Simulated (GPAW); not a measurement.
## A GW chain in GPAW: HgS (Cinnabar)

Aim: the G0W0 gap of HgS (Cinnabar) on PBE, step by step.

Calculated with GPAW 26.7.0; PBE and many-body steps on it, plane waves.

**1. The structure**

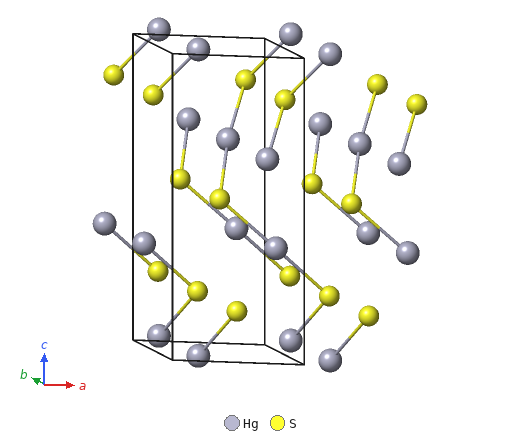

The cell as given, slightly off an axis (mercury light grey, sulfur yellow). 2×2×1 cells are drawn. Some periodic images of atoms are drawn too.

As a file:

```cif
data_structure
_symmetry_space_group_name_H-M 'P3_221'
_symmetry_Int_Tables_number 154
_cell_length_a 4.1450
_cell_length_b 4.1450
_cell_length_c 9.4960
_cell_angle_alpha 90.000
_cell_angle_beta 90.000
_cell_angle_gamma 120.000
_cell_volume 141.29
loop_
_atom_site_label
_atom_site_type_symbol
_atom_site_symmetry_multiplicity
_atom_site_Wyckoff_symbol
_atom_site_fract_x
_atom_site_fract_y
_atom_site_fract_z
_atom_site_occupancy
Hg1 Hg 3 a 0.71980 0.00000 0.66667 1
S1 S 3 b 0.48890 0.00000 0.16667 1
```

The cell and positions come from the Crystallography Open Database and are kept as given unless a step says otherwise. Spin-orbit coupling is left out unless a step names it.

**2. Ground state**

This step: GPAW 26.7.0; DFT, PBE, plane waves, PAW.

The ground-state density comes first.

File run.py:

```python
import json
import numpy as np
from gpaw.mpi import world
from ase import Atoms
from gpaw import GPAW, PW, FermiDirac

atoms = Atoms(['Hg', 'Hg', 'Hg', 'S', 'S', 'S'],
    cell=[[4.1450000000, 0.0000000000, 0.0000000000],
      [-2.0725000000, 3.5896752987, 0.0000000000],
      [0.0000000000, 0.0000000000, 9.4960000000]],
    scaled_positions=[[0.7198000000, 0.0000000000, 0.6666666667],
      [0.0000000000, 0.7198000000, 0.3333333333],
      [0.2802000000, 0.2802000000, 0.0000000000],
      [0.4889000000, 0.0000000000, 0.1666666667],
      [0.0000000000, 0.4889000000, 0.8333333333],
      [0.5111000000, 0.5111000000, 0.5000000000]],
    pbc=(True, True, True))
calc = GPAW(mode=PW(450),
    xc='PBE',
    kpts={'size': (6, 6, 4), 'gamma': True},
    occupations=FermiDirac(0.001),
    nbands=-9,
    convergence={'density': 1e-6, 'bands': -3},
    maxiter=100,
    txt='gs.txt')
atoms.calc = calc
res = {'energy': atoms.get_potential_energy()}
kpts = calc.get_ibz_k_points()
res['kpts'] = kpts
res['eigenvalues'] = [calc.get_eigenvalues(kpt=k) for k in range(len(kpts))]
res['n_electrons'] = calc.get_number_of_electrons()
calc.write('gs.gpw')

if world.rank == 0:
    with open('result.json', 'w') as f:
        json.dump(res, f, default=lambda x: x.tolist())
```

Started as:

```
> mpirun -n 4 gpaw python run.py
```

Numbers of over 12 decimals in the logs are rounded to 6 here.

Output:

```text
__  _  _
 | _ |_)|_||  |
 |__||  | ||/\| - 26.7.0

Input parameters:
  mode=PW(ecut=450.000000),
  convergence={'density': 1e-06, 'bands': -3},
  kpts=MonkhorstPack(size=(6, 6, 4), gamma=True),
  maxiter=100,
  nbands=-9,
  occupations=Occupations(name='fermi-dirac', width=0.001, fixmagmom=False),
  xc=XC(name='PBE')
  [... matrices ...]
Diagonalizing LCAO Hamiltonian
Converting LCAO to pw mode

         S

                  Hg
               S

         Hg

                S

             Hg

Atoms  # Å, Bohr magnetons
|   | symbol |         x |        y |        z |    initial magnetic moments |
| 0 |     Hg |  2.983571 | 0.000000 | 6.330667 | ( 0.0000,  0.0000,  0.0000) |
| 1 |     Hg | -1.491785 | 2.583848 | 3.165333 | ( 0.0000,  0.0000,  0.0000) |
| 2 |     Hg |  0.580714 | 1.005827 | 0.000000 | ( 0.0000,  0.0000,  0.0000) |
| 3 |      S |  2.026490 | 0.000000 | 1.582667 | ( 0.0000,  0.0000,  0.0000) |
| 4 |      S | -1.013245 | 1.754992 | 7.913333 | ( 0.0000,  0.0000,  0.0000) |
| 5 |      S |  1.059255 | 1.834683 | 4.748000 | ( 0.0000,  0.0000,  0.0000) |

Unit cell  # Å
| periodic |         x |        y |        z |  lengths |     angles |
|      yes |  4.145000 | 0.000000 | 0.000000 | 4.145000 |  90.000000 |
|      yes | -2.072500 | 3.589675 | 0.000000 | 4.145000 |  90.000000 |
|      yes |  0.000000 | 0.000000 | 9.496000 | 9.496000 | 120.000000 |

Number of symmetries: 2
Symmetry operations  # r_c * U_cc + t_c -> r_c
|   | kind |            matrix            |
| 0 |  E   |  1, 0, 0,  0, 1, 0,  0, 0, 1 |
| 1 |  C2  |  0, 1, 0,  1, 0, 0,  0, 0,-1 |

BZ-sampling:
  Number of BZ points: 144
  Number of IBZ points: 47

  Monkhorst-Pack size: [6, 6, 4]
  Monkhorst-Pack shift: [0.083333, 0.083333, 0.125]

K-points  # in reciprocal-cell coordinates
|     |                                coordinates |     weight |
|   0 | (  0.00000000,   0.00000000,   0.00000000) | 0.00694444 |
|   1 | (  0.00000000,   0.00000000,   0.25000000) | 0.01388889 |
|   2 | (  0.00000000,   0.00000000,   0.50000000) | 0.00694444 |
|   3 | (  0.16666667,  -0.16666667,  -0.25000000) | 0.01388889 |
|   4 | (  0.16666667,  -0.16666667,   0.00000000) | 0.01388889 |
|   5 | (  0.16666667,  -0.16666667,   0.25000000) | 0.01388889 |
|   6 | (  0.16666667,  -0.16666667,   0.50000000) | 0.01388889 |
|   7 | (  0.16666667,   0.00000000,  -0.25000000) | 0.02777778 |
|   8 | (  0.16666667,   0.00000000,   0.00000000) | 0.02777778 |
|   9 | (  0.16666667,   0.00000000,   0.25000000) | 0.02777778 |
| ... |                                            |            |
|  46 | (  0.50000000,   0.50000000,   0.50000000) | 0.00694444 |

Plane wave coefficients: 3087
Cutoff: 450.000000 eV

Spin-components: 1 (collinear spins)
Bands:           45
Projectors:      33
Spin-degeneracy: 2
Datatype:        complex128

  Storage: CPU
  Wave functions: 103_245_840 bytes (25_811_460 per core)
  Projectors: 59_653_152 bytes (14_913_288 per core)
  [... matrices ...]
Parallelization:
  kpt:    4
  domain: 1
  band:   1

Density:
  Valence electrons: 72.0
  Components: 1
  Grid points: [21 21 48]
  Charge: 0.0  # |e|

Potential:
  Grid points: [21 21 48]

species:
  Hg:
    name:    Mercury
    Z:       80.0
    valence: 18
    core:    62
    charge:  0.0  # [|e|]
    compensation charges:
      type: gauss
      rc: 0.41  # [Å]
      lmax: 2
    cutoffs:
      filter: 2.17  # [Å]
      core: 2.06  # [Å]
    projectors
    | kind |    occ | energy [eV] | rcut [Å] |
    |   6s |  2.000 |      -6.783 |    1.307 |
    |   5p |  6.000 |     -66.572 |    1.291 |
    |   6p |  0.000 |      -1.056 |    1.291 |
    |   5d | 10.000 |      -9.891 |    1.302 |
    |    s |        |      20.429 |    1.307 |
    |    d |        |      17.320 |    1.302 |

    Using partial waves for Hg as LCAO basis

  S:
    name:    Sulfur
    Z:       16.0
    valence: 6
    core:    10
    charge:  0.0  # [|e|]
    compensation charges:
      type: gauss
      rc: 0.24  # [Å]
      lmax: 2
    cutoffs:
      filter: 1.77  # [Å]
      core: 1.66  # [Å]
    projectors
    | kind |    occ | energy [eV] | rcut [Å] |
    |   3s |  2.000 |     -17.254 |    0.974 |
    |   3p |  4.000 |      -7.008 |    0.979 |
    |    s |        |       9.957 |    0.974 |
    |    p |        |      20.203 |    0.979 |
    |    d |        |       0.000 |    0.900 |

    Using partial waves for S as LCAO basis

Reference energy: -1632040.195875  # eV

eigensolver:
  PPCG
  Converge bands: -3
  niter=2

density mixing:
  MSR1-Mixer
  Pratt-step length: 0.05
  Maximum mixing coefficient: 0.75
  Old densities: 10
  SVD Regularization: 0.005
  Good broyden scale: 1.0
  Trust region scale: 1.0
  Backstep threshold: 4.0
  History deletion threshold: 6.0
  Fourier metric: weight=20.0, sigma=0.015

occupation numbers:
  Fermi-Dirac:
    width: 0.0010  # eV

poisson solver:
  ecut: 3600.000000  # eV

xc functional:
  name: PBE with 2 nearest neighbor stencil

Initialization done in: 2.680 s

convergence criteria:
- Maximum integral of absolute [dens]ity change: 1e-06 electrons / valence electron
- Maximum [total energy] change in last 3 cyles: 0.0005 eV / valence electron
- Maximum integral of absolute [eigenst]ate change: 4e-08 eV^2 / valence electron
maximum number of iterations: 100

SCF iterations
|iter     |     time |      energy | eigst |  dens |
|iter:   1|  |  -17.128210 | +0.45 |       |
|iter:   2|  |  -16.821076 | -0.63 | -1.27 |
|iter:   3|  |  -15.735833 | -0.93 | -1.32 |
|iter:   4|  |  -15.753724 | -1.90 | -1.75 |
|iter:   5|  |  -15.775038 | -2.38 | -2.14 |
|iter:   6|  |  -15.778259c| -3.12 | -2.89 |
|iter:   7|  |  -15.778425c| -3.56 | -3.36 |
|iter:   8|  |  -15.778477c| -4.18 | -3.51 |
|iter:   9|  |  -15.778490c| -5.00 | -4.17 |
|iter:  10|  |  -15.778491c| -5.71 | -4.68 |
|iter:  11|  |  -15.778491c| -6.49 | -5.07 |
|iter:  12|  |  -15.778491c| -7.23 | -5.52 |
|iter:  13|  |  -15.778491c| -7.52c| -5.95 |
|iter:  14|  |  -15.778491c| -7.83c| -6.46c|

Converged in 14 steps
SCF loop duration: 30.426 s (2.173 s/step)
Energy contributions relative to reference atoms: (reference = -1632040.195875)
  [... matrices ...]
Energy contributions:
  Kinetic:          86.773155
  Coulomb:         -71.720275
  Zero:             -6.335473
  External:          0.000000
  Xc:              -24.495899
  Entropy:          -0.000000
  Spinorbit:         0.000000
  ----------------------------
  Free energy:     -15.778491
  Extrapolated:    -15.778491

dipole moment: (-13.823009, -23.942153, -32.846348)  # |e|*Ang

Fermi level: 5.239
Eigenvalues  # (at kpt = [0.000, 0.000, 0.000])
| band index |      eig [eV] | occ [0-2] |
|          0 |       -58.169 |     2.000 |
|        ... |               |           |
|         28 |         0.641 |     2.000 |
|         29 |         2.904 |     2.000 |
|         30 |         3.342 |     2.000 |
|         31 |         3.342 |     2.000 |
|         32 |         3.440 |     2.000 |
|         33 |         4.411 |     2.000 |
|         34 |         4.734 |     2.000 |
|         35 |         4.734 |     2.000 |
|         36 |         6.205 |     0.000 |
[...]
|         40 |         9.748 |     0.000 |
|         41 |        10.420 |     0.000 |
|         42 |        11.389 |     0.000 |
|         43 |        11.389 |     0.000 |
|         44 |        12.358 |     0.000 |

Gap: 1.436 eV
Transition (v -> c):
  (s=0, k=1, n=35, [0.00, 0.00, 0.25]) -> (s=0, k=0, n=36, [0.00, 0.00, 0.00])
Direct/indirect transitions are different
Direct gap: 1.470 eV
Transition at: (s=0, k=0, n=35, [0.00, 0.00, 0.00])
# Writing to gs.gpw (mode='')
  [... matrices ...]
```

Run time: 35 s. Hardware: 4 MPI ranks of Intel Xeon Platinum 8375C at 2.90GHz (Ice Lake), shared host; peak memory 0.9 GiB.

Numbers from this step:

* total energy: -15.78 eV
* gap: 1.436 eV
* k of the valence top: 0, 0, 0.25
* k of the conduction bottom: 0, 0, 0
* least direct gap: 1.470 eV

The gap is indirect, with the least direct gap 0.03 eV higher.

**3. Empty states on the mesh, 3×3×2 mesh, 330 bands**

The sums over transitions need many empty states on a uniform mesh; this step solves for them.

File run.py:

```python
import json
import numpy as np
from gpaw.mpi import world
from gpaw import GPAW

calc = GPAW('gs.gpw').fixed_density(kpts={'size': (3, 3, 2), 'gamma': True},
    parallel={'domain': 1, 'band': 1},
    txt='nscf.txt')
calc.diagonalize_full_hamiltonian(nbands=330)
calc.write('full.gpw', mode='all')
res = {}
kpts = calc.get_ibz_k_points()
res['kpts'] = kpts
res['eigenvalues'] = [calc.get_eigenvalues(kpt=k) for k in range(len(kpts))]
res['n_electrons'] = calc.get_number_of_electrons()

if world.rank == 0:
    with open('result.json', 'w') as f:
        json.dump(res, f, default=lambda x: x.tolist())
```

Started as:

```
> mpirun -n 4 gpaw python run.py
```

Output:

```text
Diagonalizing LCAO Hamiltonian
Converting LCAO to pw mode
convergence criteria:
- Maximum integral of absolute [eigenst]ate change: 4e-08 eV^2 / valence electron
maximum number of iterations: 100

SCF iterations
|iter     |     time |      energy | eigst |  dens |
|iter:   1|  |             | +0.46 |       |
|iter:   2|  |             | -0.66 |       |
|iter:   3|  |             | -1.73 |       |
[...]
|iter:  12|  |             | -6.92 |       |
|iter:  13|  |             | -7.39 |       |
|iter:  14|  |             | -7.87c|       |
SCF steps: 14
  __  _  _
 | _ |_)|_||  |
 |__||  | ||/\| - 26.7.0

Input parameters:
  mode=PW(ecut=450.000000),
  convergence={'density': 1e-06, 'bands': -3},
  gpts=array([21, 21, 48]),
  kpts=MonkhorstPack(size=(3, 3, 2), gamma=True),
  maxiter=100,
  nbands=45,
  occupations=Occupations(name='fermi-dirac', width=0.001, fixmagmom=False),
  parallel={'domain': 1, 'band': 1},
  xc=XC(name='PBE')
Matrix size: 3056x3056
# Writing to full.gpw (mode='all')
  [... matrices ...]

timing:  # [seconds]
  Total: 35.792  # ━━━━━━━━━━━━━━━━━━━━━━━━━━━━━━━━━━━━━━━━━━━━━━━━━━━━━━━━━━
```

The job ended after 45 s (4 MPI ranks; peak memory 3.8 GiB; 3 min of CPU time).

Numbers from this step:

* gap: 1.470 eV
* k of the valence top: 0, 0, 0
* k of the conduction bottom: 0, 0, 0
* least direct gap: 1.470 eV
* k points computed: 8
* lowest point of the top converged band, above the valence top: 86.2989 eV

On this mesh the gap is 1.470 eV. The earlier step found 1.436 eV, so this mesh misses an edge.

**4. Screening and self-energy, 3×3×2 mesh, 149 bands, screening to 60 eV**

G0W0 replaces the xc potential by the self-energy, built once from these orbitals. Only a window of levels is corrected, while the sums run over the empty bands that the input names.

This step: G0W0 on PBE, plane waves, PAW.

File run.py:

```python
import json
import numpy as np
from gpaw.mpi import world
from gpaw.response.g0w0 import G0W0

gw = G0W0('full.gpw',
    filename='gw',
    kpts=[0],
    bands=(34, 38),
    ecut=60,
    nbands=149,
    integrate_gamma='WS',
    ppa=True)
gw.calculate()
res = {mode: {k: v for k, v in r.items() if k != 'sigma_eskwn'}
       for mode, r in gw.all_results.items()}

if world.rank == 0:
    with open('result.json', 'w') as f:
        json.dump(res, f, default=lambda x: x.tolist())
```

Started as:

```
> mpirun -n 4 gpaw python run.py
```

Output:

```text
Using integrator: PointIntegrator
FrequencyGridDescriptor(from 0.000+0.000j to 0.000+27.211j eV, 2 points)
Nonperiodic BCs:  [False False False]
Using integrator: PointIntegrator
FrequencyGridDescriptor(from 0.000+0.000j to 0.000+27.211j eV, 2 points)
Nonperiodic BCs:  [False False False]
  ___  _ _ _
 |   || | | |
 | | || | | |
 |__ ||_____|
 |___|

BZ k-points: Symmetries present (total): 2

  [... matrices ...]
18 k-points: 3 x 3 x 2 Monkhorst-Pack grid + [0.000000,0.000000,1/4]
8 k-points in the irreducible part of the Brillouin zone
       k-points in crystal coordinates                weights
   0:     0.00000000    0.00000000    0.00000000          1/18
   1:     0.00000000    0.00000000    0.50000000          1/18
   2:     0.33333333   -0.33333333    0.00000000          2/18
   3:     0.33333333   -0.33333333    0.50000000          2/18
   4:     0.33333333    0.00000000    0.00000000          4/18
   5:     0.33333333    0.00000000    0.50000000          4/18
   6:     0.33333333    0.33333333    0.00000000          2/18
   7:     0.33333333    0.33333333    0.50000000          2/18

Distributing spins, k-points and bands (1 x 1 x 4) over 4 processes
Number of blocks: 1

Quasi particle states:
k-points (IBZ indices): [0]
Band range: (34, 38)
  [... matrices ...]
Computational parameters:
Plane wave cut-off: 60 eV
Number of bands: 149
Coulomb cutoff: None
Broadening: 0.1 eV

fxc modes: GW
Kernel: RPA
Using Godby-Needs plasmon-pole approximation:
  Fitting energy: i*E0, E0 = 1.000 Hartree
Summing all q:

Calculating screened Coulomb potential
No Coulomb truncation
FrequencyGridDescriptor(from 0.000+0.000j to 0.000+27.211j eV, 2 points)
Removing empty qpoint cache files...

Calculating chi0 body with:
    Ground state adapter containing:
    Number of spins: 1
    Number of kpoints: 18
    Number of irreducible kpoints: 8
    Number of completely occupied states: 36
    Number of partially occupied states: 36
    Occupied states memory: 11.6279296875 M / cpu

    Linear response parametrization:
    q_c: [0.0, 0.0, 0.0]
    Number of frequency points: 2
    Planewave cutoff: 60.0
    Number of bands: 149
    Number of planewaves: 149
    Broadening (eta): 1e-06
    comm.size: 4
    kncomm.size: 4
    blockcomm.size: 1

    Memory estimate of potentially large arrays:
        chi0_wGG: 0.677521 M / cpu
Integrating chi0 body.

Symmetries of q_c:
    Direct symmetries (Uq -> q): 2
    Indirect symmetries (TUq -> q): 2
In total 4 allowed symmetries.

  [... matrices ...]
8 groups of equivalent kpoints. 55.555556% reduction.

Integral kind: response function
Integrating chi0 head and wings.

Symmetries of q_c:
    Direct symmetries (Uq -> q): 2
    Indirect symmetries (TUq -> q): 2
In total 4 allowed symmetries.

  [... matrices ...]
8 groups of equivalent kpoints. 55.555556% reduction.

Integral kind: response function wings

Calculating chi0 body with:
    Ground state adapter containing:
    Number of spins: 1
    Number of kpoints: 18
    Number of irreducible kpoints: 8
    Number of completely occupied states: 36
    Number of partially occupied states: 36
    Occupied states memory: 11.6279296875 M / cpu

[... the further q-points ...]

Results:
f:      Occupation numbers
eps:     KS-eigenvalues [eV]
vxc:     KS vxc [eV]
exx:     Exact exchange [eV]
sigma:   Self-energies [eV]
dsigma:  Self-energy derivatives
Z:       Renormalization factors
qp:      QP-energies [eV]

k-point 0 (0): (0.000, 0.000, 0.000)                GW
band       f     eps     vxc     exx   sigma  dsigma       Z      qp
                                                                   GW
  34   1.000   4.734 -17.884 -20.786   2.735  -0.276   0.784   4.603
  35   1.000   4.734 -17.884 -20.786   2.735  -0.276   0.784   4.603
  36   0.000   6.205 -18.389 -15.208  -2.287  -0.247   0.802   6.921
  37   0.000   8.138 -13.668  -9.554  -3.408  -0.232   0.812   8.710
```

It took 45 s on 4 MPI ranks; peak memory 1.6 GiB.

This step gave:

* G0W0 gap on the points computed: 2.318 eV
* least direct G0W0 gap on the computed points: 2.318 eV
* Z at the valence top: 0.7840
* Z at the conduction bottom: 0.8020
* starting gap on the mesh: 1.470 eV
* k of the valence top: 0, 0, 0
* k of the conduction bottom: 0, 0, 0

The gap on the mesh goes from 1.47 eV to 2.32 eV, a correction of +0.85 eV. The start differs from the 1.44 eV found before because the two sample other k points.

Limits: finite bands, cutoff and mesh; no spin-orbit coupling; coarse k mesh. v1 is the top filled band, c1 the lowest empty one. Levels before and after the correction, in eV, zero at the valence-band top of each column:

```
           conduction bottom  valence top
Kohn-Sham               1.47         0.00
     G0W0               2.32         0.00
```

```
             level  energy (eV)
Kohn-Sham  Γ v2-v1        0.000
Kohn-Sham     Γ c1        1.470
Kohn-Sham     Γ c2        3.403
     G0W0  Γ v2-v1        0.000
     G0W0     Γ c1        2.318
     G0W0     Γ c2        4.107
```

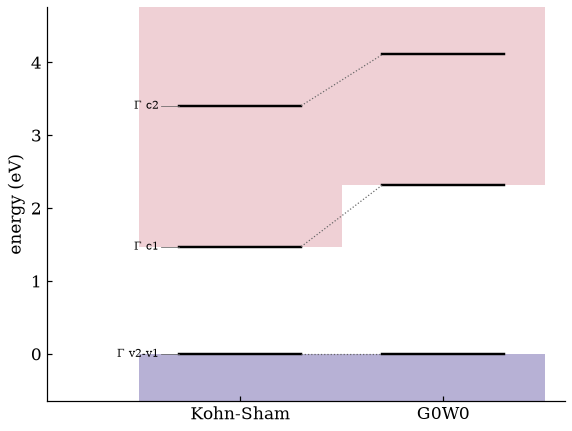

Levels before and after the correction. Shaded: valence and conduction bands.

**5. Where the time went**

Times are wall times on 4 MPI ranks of Intel Xeon Platinum 8375C at 2.90GHz (Ice Lake), shared host, good to a factor of about two.

```
                     step  time  share  memory (GiB)
             ground state  35 s   28 %           0.9
 empty states on the mesh  45 s   36 %           3.8
screening and self-energy  45 s   36 %           1.6
```

**6. Results**

| Property | Result |
| --- | --- |
| PBE gap | 1.44 eV, indirect (only 34 meV under the direct gap) |
| G0W0 gap on the mesh | 2.32 eV |
| G0W0 gap over the zone (rigid shift) | 2.28 eV |
| GW settings | 3×3×2 mesh, 149 bands, screening to 60 eV, Godby-Needs plasmon pole |
| known limits | not at the basis limit; no spin-orbit coupling; coarse k mesh |

**Reading.** G0W0 moves the gap on the mesh from 1.47 eV to 2.32 eV (+0.85 eV), with Z of 0.78 and 0.80 at the edges. The mesh misses the band edges by 0.03 eV in all; a rigid shift gives 2.28 eV for the zone. Only 1 of the mesh's irreducible points was corrected, so a valley elsewhere could overtake. Bands and cutoff are finite, so the gap is not at the basis limit. The miss can reach some tenths of an eV and take either sign; the mesh is an error of its own. These stock PAW sets were not made for GW. In the G0W0 run levels were corrected at 1 k point alone, so a gap called «on the mesh» is the least over those, and an edge elsewhere would be missed. The 3×3×2 mesh is coarse for this cell, which bears on the long-range parts of exchange and screening. The many-body steps are scalar-relativistic: spin-orbit coupling is not in them.

[Paths, hosts, dates, memory and timing lines, banners, echoed tables and standing remarks are left out of the program output.]

[Logs are printed without paths, hosts, clocks, repeated set-up lines and the standing remarks that a program may print on its own settings, such as how far it seeks lower states.]

[Runs of the session that timed out or met a known fault of the program may be left out.]

[Hosts, paths, dates, database ids (printed as entryN), source tags and the programs' standing remarks are cut or masked in the printed files.]
